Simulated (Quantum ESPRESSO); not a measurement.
# Carriers in CdSe

Wanted: the gap, valleys, effective masses and constant-relaxation-time transport of CdSe.

Program: Quantum ESPRESSO 7.5. Level of theory: DFT LDA, scalar-relativistic, plane waves, GBRV ultrasoft pseudopotentials. Results are calculated unless marked as measured.

### Step 1. The starting structure

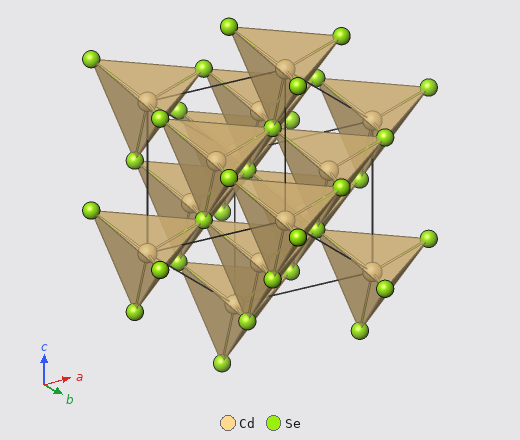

Start, viewed from a free direction; cadmium orange, selenium green. This picture shows the conventional cell, with its axes. Some periodic images of atoms are drawn too.

As a file:

```cif
data_structure
_symmetry_space_group_name_H-M 'F-43m'
_symmetry_Int_Tables_number 216
_cell_length_a 6.1405
_cell_length_b 6.1405
_cell_length_c 6.1405
_cell_angle_alpha 90.000
_cell_angle_beta 90.000
_cell_angle_gamma 90.000
_cell_volume 231.54
loop_
_atom_site_label
_atom_site_type_symbol
_atom_site_symmetry_multiplicity
_atom_site_Wyckoff_symbol
_atom_site_fract_x
_atom_site_fract_y
_atom_site_fract_z
_atom_site_occupancy
Cd1 Cd 4 a 0.00000 0.00000 0.00000 1
Se1 Se 4 c 0.25000 0.25000 0.25000 1
```

### Step 2. A first look on a coarse mesh

A coarse mesh with broad smearing shows cheaply whether there is a gap and how far the cell is from rest. The later settings follow from it.

Contents of probe.in:

```
&CONTROL
  calculation = 'scf'
  prefix      = 'x'
  outdir      = './tmp'
  pseudo_dir  = './pseudo'
  tprnfor     = .true.
  tstress     = .true.
  verbosity   = 'high'
/
&SYSTEM
  ibrav       = 0
  nat         = 2
  ntyp        = 2
  ecutwfc     = 40.0
  ecutrho     = 240.0
  occupations = 'smearing'
  smearing    = 'gaussian'
  degauss     = 0.01
/
&ELECTRONS
  conv_thr         = 1.0d-07
  mixing_beta      = 0.7
  electron_maxstep = 100
/
ATOMIC_SPECIES
 Cd    112.4140  Cd.upf
 Se     78.9710  Se.upf
CELL_PARAMETERS angstrom
     0.000000000    3.070271000    3.070271000
     3.070271000    0.000000000    3.070271000
     3.070271000    3.070271000    0.000000000
ATOMIC_POSITIONS crystal
 Cd     0.000000000   0.000000000   0.000000000
 Se     0.750000000   0.750000000   0.750000000
K_POINTS automatic
 6 6 6 0 0 0
```

Command:

```bash
OMP_NUM_THREADS=1 mpirun -n 4 pw.x -nk 4 -in probe.in > probe.out
```

Log:

```text
Program PWSCF v.7.5

     This program is part of the open-source Quantum ESPRESSO suite
     for quantum simulation of materials; please cite
         "P. Giannozzi et al., J. Phys.:Condens. Matter 21 395502 (2009);
         "P. Giannozzi et al., J. Phys.:Condens. Matter 29 465901 (2017);
         "P. Giannozzi et al., J. Chem. Phys. 152 154105 (2020);
     in publications or presentations arising from this work. More details at

     Message from routine setup:
     using ibrav=0 with symmetry is DISCOURAGED, use correct ibrav instead

     G-vector sticks info
     --------------------
     sticks:   dense  smooth     PW     G-vecs:    dense   smooth      PW
     Sum        1111     745    223                24357    13371    2229

     Using Slab Decomposition

     bravais-lattice index     =            0
     lattice parameter (alat)  =       8.2052  a.u.
     unit-cell volume          =     390.6220 (a.u.)^3
     number of atoms/cell      =            2
     number of atomic types    =            2
     number of electrons       =        18.00
     number of Kohn-Sham states=           13
     kinetic-energy cutoff     =      40.0000  Ry
     charge density cutoff     =     240.0000  Ry
     scf convergence threshold =      1.0E-07
     mixing beta               =       0.7000
     number of iterations used =            8  plain     mixing
     Exchange-correlation= SLA  PZ   NOGX NOGC
                           (   1   1   0   0   0   0   0)

     celldm(1)=   8.205227  celldm(2)=   0.000000  celldm(3)=   0.000000
     celldm(4)=   0.000000  celldm(5)=   0.000000  celldm(6)=   0.000000

     crystal axes: (cart. coord. in units of alat)
               a(1) = (   0.000000   0.707107   0.707107 )
               a(2) = (   0.707107   0.000000   0.707107 )
               a(3) = (   0.707107   0.707107   0.000000 )

     reciprocal axes: (cart. coord. in units 2 pi/alat)
               b(1) = ( -0.707107  0.707107  0.707107 )
               b(2) = (  0.707107 -0.707107  0.707107 )
               b(3) = (  0.707107  0.707107 -0.707107 )

     PseudoPot. # 1 for Cd read from file:
     ./pseudo/Cd.upf
     Pseudo is Ultrasoft + core correction, Zval = 12.0
     Using radial grid of  889 points,  6 beta functions with:
                l(1) =   0
                l(2) =   0
                l(3) =   1
                l(4) =   1
                l(5) =   2
                l(6) =   2
     Q(r) pseudized with  6 coefficients,  rinner =    1.000   1.000   1.000
                                                       1.000   1.000

     PseudoPot. # 2 for Se read from file:
     ./pseudo/Se.upf
     Pseudo is Ultrasoft + core correction, Zval =  6.0
     Using radial grid of  877 points,  6 beta functions with:
                l(1) =   0
                l(2) =   0
                l(3) =   1
                l(4) =   1
                l(5) =   2
                l(6) =   2
     Q(r) pseudized with  8 coefficients,  rinner =    1.300   1.300   1.300
                                                       1.300   1.300

     atomic species   valence    mass     pseudopotential
     Cd               12.00   112.41400     Cd( 1.00)
     Se                6.00    78.97100     Se( 1.00)

     24 Sym. Ops. (no inversion) found

                                    s                        frac. trans.

      isym =  1     identity

 cryst.   s( 1) = (     1          0          0      )
                  (     0          1          0      )
                  (     0          0          1      )

 cart.    s( 1) = (  1.0000000 -0.0000000  0.0000000 )
                  ( -0.0000000  1.0000000  0.0000000 )
                  ( -0.0000000  0.0000000  1.0000000 )

      isym =  2     180 deg rotation - cart. axis [0,0,1]

 cryst.   s( 2) = (     0          1         -1      )
                  (     1          0         -1      )
                  (     0          0         -1      )

 cart.    s( 2) = ( -1.0000000  0.0000000  0.0000000 )
                  (  0.0000000 -1.0000000  0.0000000 )
                  (  0.0000000 -0.0000000  1.0000000 )

      isym =  3     180 deg rotation - cart. axis [0,1,0]

 cryst.   s( 3) = (     0         -1          1      )
                  (     0         -1          0      )
                  (     1         -1          0      )

 cart.    s( 3) = ( -1.0000000 -0.0000000 -0.0000000 )
                  (  0.0000000  1.0000000 -0.0000000 )
                  (  0.0000000  0.0000000 -1.0000000 )

      isym =  4     180 deg rotation - cart. axis [1,0,0]

 cryst.   s( 4) = (    -1          0          0      )
                  (    -1          0          1      )
                  (    -1          1          0      )

 cart.    s( 4) = (  1.0000000  0.0000000 -0.0000000 )
                  ( -0.0000000 -1.0000000 -0.0000000 )
                  ( -0.0000000 -0.0000000 -1.0000000 )

      isym =  5     120 deg rotation - cart. axis [-1,-1,-1]

 cryst.   s( 5) = (     0          0          1      )
[...]
cart.    s( 5) = (  0.0000000  1.0000000 -0.0000000 )
[...]
isym =  6     120 deg rotation - cart. axis [-1,1,1]

 cryst.   s( 6) = (     1         -1          0      )
[...]
cart.    s( 6) = ( -0.0000000 -1.0000000 -0.0000000 )
[...]
isym =  7     120 deg rotation - cart. axis [1,1,-1]

 cryst.   s( 7) = (    -1          1          0      )
[...]
cart.    s( 7) = ( -0.0000000  1.0000000  0.0000000 )
[...]
isym =  8     120 deg rotation - cart. axis [1,-1,1]

 cryst.   s( 8) = (     0          0         -1      )
[...]
cart.    s( 8) = (  0.0000000 -1.0000000  0.0000000 )
[...]
isym =  9     120 deg rotation - cart. axis [1,1,1]

 cryst.   s( 9) = (     0          1          0      )
[...]
cart.    s( 9) = ( -0.0000000  0.0000000  1.0000000 )
[...]
isym = 10     120 deg rotation - cart. axis [-1,1,-1]

 cryst.   s(10) = (    -1          0          1      )
[...]
cart.    s(10) = (  0.0000000 -0.0000000  1.0000000 )
[...]
isym = 11     120 deg rotation - cart. axis [1,-1,-1]

 cryst.   s(11) = (     1          0         -1      )
[...]
cart.    s(11) = (  0.0000000  0.0000000 -1.0000000 )
[...]
isym = 12     120 deg rotation - cart. axis [-1,-1,1]

 cryst.   s(12) = (     0         -1          0      )
[...]
-7.7670  -3.1046  -3.1046  -3.0897  -2.8245  -2.7943   2.8719   4.1157
     4.1157   6.8604   9.3494  11.2473  11.2473

     occupation numbers
     1.0000   1.0000   1.0000   1.0000   1.0000   1.0000   1.0000   1.0000
     1.0000   0.0000   0.0000   0.0000   0.0000

          k = 0.3536 0.1179-0.1179 (  1663 PWs)   bands (ev):

    -7.6174  -3.0733  -3.0519  -2.9175  -2.7874  -2.7822   1.5999   3.6230
     3.7155   7.6385   9.3735  11.2223  11.7853

     occupation numbers
     1.0000   1.0000   1.0000   1.0000   1.0000   1.0000   1.0000   1.0000
     1.0000   0.0000   0.0000   0.0000   0.0000

          k =-0.2357-0.4714 0.4714 (  1669 PWs)   bands (ev):

    -7.4963  -3.0537  -3.0309  -2.8296  -2.7817  -2.5244   0.5533   3.1115
     3.6232   7.7605  10.0914  11.6208  11.6527

     occupation numbers
     1.0000   1.0000   1.0000   1.0000   1.0000   1.0000   1.0000   1.0000
     1.0000   0.0000   0.0000   0.0000   0.0000

          k =-0.1179-0.3536 0.3536 (  1664 PWs)   bands (ev):

    -7.5265  -3.0544  -3.0500  -2.8106  -2.8086  -2.6029   0.8065   2.9824
     3.9088   7.7745  10.3673  11.1895  11.4042

     occupation numbers
     1.0000   1.0000   1.0000   1.0000   1.0000   1.0000   1.0000   1.0000
     1.0000   0.0000   0.0000   0.0000   0.0000

          k = 0.0000-0.2357 0.2357 (  1664 PWs)   bands (ev):

[...]
occupation numbers
[...]
k = 0.4714 0.0000-0.0000 (  1668 PWs)   bands (ev):

[...]
occupation numbers
[...]
k =-0.1179-0.5893 0.5893 (  1674 PWs)   bands (ev):

[...]
occupation numbers
[...]
k =-0.0000-0.4714 0.4714 (  1668 PWs)   bands (ev):

[...]
occupation numbers
[...]
k =-0.7071 0.0000 0.0000 (  1660 PWs)   bands (ev):

    -7.4097  -2.9807  -2.9143  -2.9143  -2.7527  -2.4842   0.5965   2.8491
     2.8491   7.6386   8.2232  13.3624  14.4899

     occupation numbers
     1.0000   1.0000   1.0000   1.0000   1.0000   1.0000   1.0000   1.0000
     1.0000   0.0000   0.0000   0.0000   0.0000

          k =-0.2357-0.4714 0.7071 (  1669 PWs)   bands (ev):

    -7.4983  -3.0229  -3.0147  -2.8727  -2.7834  -2.5913   1.0072   2.6923
     3.4209   8.5534   9.3529  10.7642  12.8600

     occupation numbers
     1.0000   1.0000   1.0000   1.0000   1.0000   1.0000   1.0000   1.0000
     1.0000   0.0000   0.0000   0.0000   0.0000

          k =-0.1179-0.3536 0.5893 (  1670 PWs)   bands (ev):

    -7.4390  -3.0168  -2.9899  -2.8387  -2.7977  -2.4159   0.6509   2.3755
     3.1387   8.8129   9.8194  10.9777  12.9055

     occupation numbers
     1.0000   1.0000   1.0000   1.0000   1.0000   1.0000   1.0000   1.0000
     1.0000   0.0000   0.0000   0.0000   0.0000

          k =-0.7071 0.2357 0.0000 (  1668 PWs)   bands (ev):

    -7.4102  -2.9840  -2.9663  -2.8681  -2.7820  -2.3932   0.6628   2.5662
     2.5752   8.8569   9.0479  11.9608  12.4568

     occupation numbers
     1.0000   1.0000   1.0000   1.0000   1.0000   1.0000   1.0000   1.0000
     1.0000   0.0000   0.0000   0.0000   0.0000

     the Fermi energy is     4.8131 ev

!    total energy              =    -157.78356479 Ry
     estimated scf accuracy    <          8.9E-09 Ry
     smearing contrib. (-TS)   =      -0.00003976 Ry
     internal energy E=F+TS    =    -157.78352503 Ry

     The total energy is F=E-TS. E is the sum of the following terms:
     one-electron contribution =     -42.59664299 Ry
     hartree contribution      =      34.12240386 Ry
     xc contribution           =     -68.23736210 Ry
     ewald contribution        =     -81.07192381 Ry

     convergence has been achieved in   7 iterations

     negative rho (up, down):  2.109E-02 0.000E+00

     Forces acting on atoms (cartesian axes, Ry/au):

     atom    1 type  1   force =     0.00000000    0.00000000   -0.00000000
     atom    2 type  2   force =    -0.00000000   -0.00000000    0.00000000
     The non-local contrib.  to forces
     atom    1 type  1   force =     0.00000000    0.00000000   -0.00000000
     atom    2 type  2   force =    -0.00000000   -0.00000000    0.00000000
     The ionic contribution  to forces
     atom    1 type  1   force =     0.00000000   -0.00000000    0.00000000
     atom    2 type  2   force =    -0.00000000    0.00000000    0.00000000
     The local contribution  to forces
     atom    1 type  1   force =     0.00000000    0.00000000    0.00000000
     atom    2 type  2   force =    -0.00000000   -0.00000000   -0.00000000
     The core correction contribution to forces
     atom    1 type  1   force =     0.00000000    0.00000000    0.00000000
     atom    2 type  2   force =    -0.00000000   -0.00000000   -0.00000000
     The Hubbard contrib.    to forces
     atom    1 type  1   force =     0.00000000    0.00000000    0.00000000
     atom    2 type  2   force =     0.00000000    0.00000000    0.00000000
     The SCF correction term to forces
     atom    1 type  1   force =     0.00000000   -0.00000000   -0.00000000
     atom    2 type  2   force =     0.00000000   -0.00000000    0.00000000

     Total force =     0.000000     Total SCF correction =     0.000000

     Computing stress (Cartesian axis) and pressure

     negative rho (up, down):  2.109E-02 0.000E+00
          total   stress  (Ry/bohr**3)                   (kbar)     P=      -31.98
  -0.00021741   0.00000000   0.00000000          -31.98        0.00        0.00
   0.00000000  -0.00021741   0.00000000            0.00      -31.98        0.00
  -0.00000000   0.00000000  -0.00021741           -0.00        0.00      -31.98

     kinetic stress (kbar)   8561.79     -0.00      0.00
                               -0.00   8561.79      0.00
                                0.00      0.00   8561.79

     local   stress (kbar)   -281.47     -0.00     -0.00
                               -0.00   -281.47     -0.00
                               -0.00     -0.00   -281.47

     nonloc. stress (kbar)   1018.42     -0.00     -0.00
                               -0.00   1018.42      0.00
                               -0.00      0.00   1018.42

     hartree stress (kbar)   4283.41     -0.00     -0.00
                               -0.00   4283.41     -0.00
                               -0.00     -0.00   4283.41

     exc-cor stress (kbar)  15253.77      0.00      0.00
                                0.00  15253.77      0.00
                                0.00      0.00  15253.77

     corecor stress (kbar) -18690.89     -0.00     -0.00
                               -0.00 -18690.89     -0.00
                               -0.00     -0.00 -18690.89

     ewald   stress (kbar) -10177.01      0.00      0.00
                                0.00 -10177.01      0.00
                                0.00      0.00 -10177.01

     hubbard stress (kbar)      0.00      0.00      0.00
                                0.00      0.00      0.00
                                0.00      0.00      0.00

     DFT-D   stress (kbar)      0.00      0.00      0.00
[...]
XDM     stress (kbar)      0.00      0.00      0.00
[...]
dft-nl  stress (kbar)      0.00      0.00      0.00
                                0.00      0.00      0.00
                                0.00      0.00      0.00

     TS-vdW  stress (kbar)      0.00      0.00      0.00
                                0.00      0.00      0.00
                                0.00      0.00      0.00

     MDB     stress (kbar)      0.00      0.00      0.00
                                0.00      0.00      0.00
                                0.00      0.00      0.00

     3D-RISM stress (kbar)      0.00      0.00      0.00
                                0.00      0.00      0.00
                                0.00      0.00      0.00

     Writing all to output data dir ./tmp/x.save/ :
     XML data file, charge density, pseudopotentials, collected wavefunctions

   JOB DONE.
```

Wall time 3.4 s (4 MPI ranks of Arm Neoverse V1, shared host); peak memory 0.08 GiB; 13 s of CPU time.

Numbers from this step:

```
free energy                  : -2146.7548 eV
energy per atom              : -1073.3772 eV
volume per atom              : 28.94 Å³
pressure                     : -3.198 GPa
gap on the ground-state mesh : 0.2423 eV
```

The cell starts stretched (-3.2 GPa), and the mesh shows a gap of 0.24 eV.

[end of part 1 of 5]

[Launcher and loader lines and one remark on files are left out of these logs.]

[Logs are printed without paths, hosts, clocks, repeated set-up lines and the standing remarks that a program may print on its own settings, such as how far it seeks lower states.]

[Hosts, paths, dates, database ids (printed as entryN), source tags and the programs' standing remarks are cut or masked in the printed files.]
